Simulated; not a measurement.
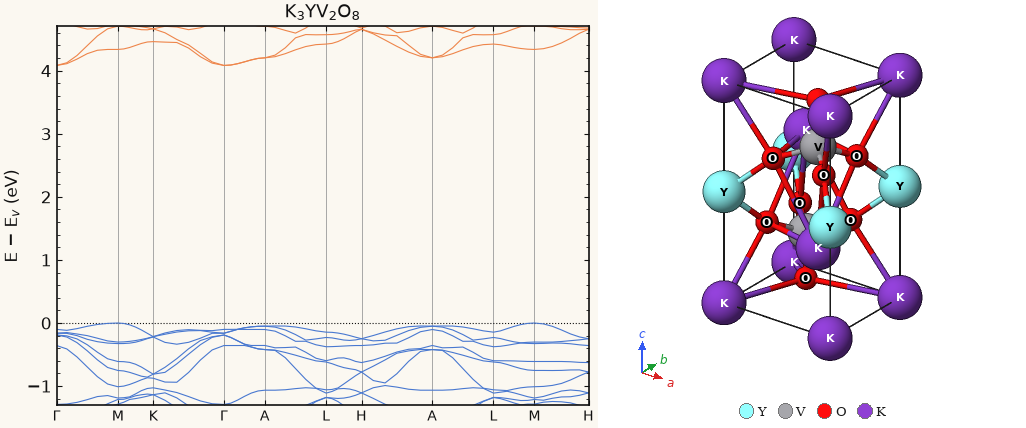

Band structure, beside the structure. Energies are counted from the top of the valence band. The path runs straight from each named point to the next. The path has few k points, so lines between them are rough.

System: K3YV2O8, space group P-3m1 (No. 164), 14 atoms in the cell.

```yaml
crystal:
  lattice:
    - [5.88890, 0.00000, 0.00000]
    - [-2.94445, 5.09994, 0.00000]
    - [0.00000, 0.00000, 7.62950]
  atoms:
    - { symbol: Y, position: [0.00000, 0.00000, 0.50000] }
    - { symbol: V, position: [0.66670, 0.33330, 0.74850] }
    - { symbol: V, position: [0.33330, 0.66670, 0.25150] }
    - { symbol: O, position: [0.66670, 0.33330, 0.95870] }
    - { symbol: O, position: [0.33330, 0.66670, 0.04130] }
    - { symbol: O, position: [0.35040, 0.17520, 0.67350] }
    - { symbol: O, position: [0.82480, 0.17520, 0.67350] }
    - { symbol: O, position: [0.82480, 0.64960, 0.67350] }
    - { symbol: O, position: [0.17520, 0.35040, 0.32650] }
    - { symbol: O, position: [0.17520, 0.82480, 0.32650] }
    - { symbol: O, position: [0.64960, 0.82480, 0.32650] }
    - { symbol: K, position: [0.66670, 0.33330, 0.29310] }
    - { symbol: K, position: [0.33330, 0.66670, 0.70690] }
    - { symbol: K, position: [0.00000, 0.00000, 0.00000] }
```

Level of theory: DFT with r2SCAN, PAW plane waves, no spin polarisation, 5×5×4 k mesh, 500 eV cutoff, Methfessel-Paxton smearing of 0.072 eV.

Metal, semiconductor or insulator, and what is the gap?

Answer. The bands leave a gap. The gap along this path is 4.08 eV and indirect, from the valence-band top at M to the conduction-band bottom at Γ; the smallest direct gap is 4.18 eV, at Γ.

How many bands meet at the valence-band top?

Answer. The top valence level at M is a single band, not degenerate (spin aside).

The atoms aren't at rest in this cell (largest force 2.2 eV/Å), so the relaxed material can differ.

The run behind this (14 atoms in its input) needed 53 s on one thread (processor not recorded). The program was a development build.
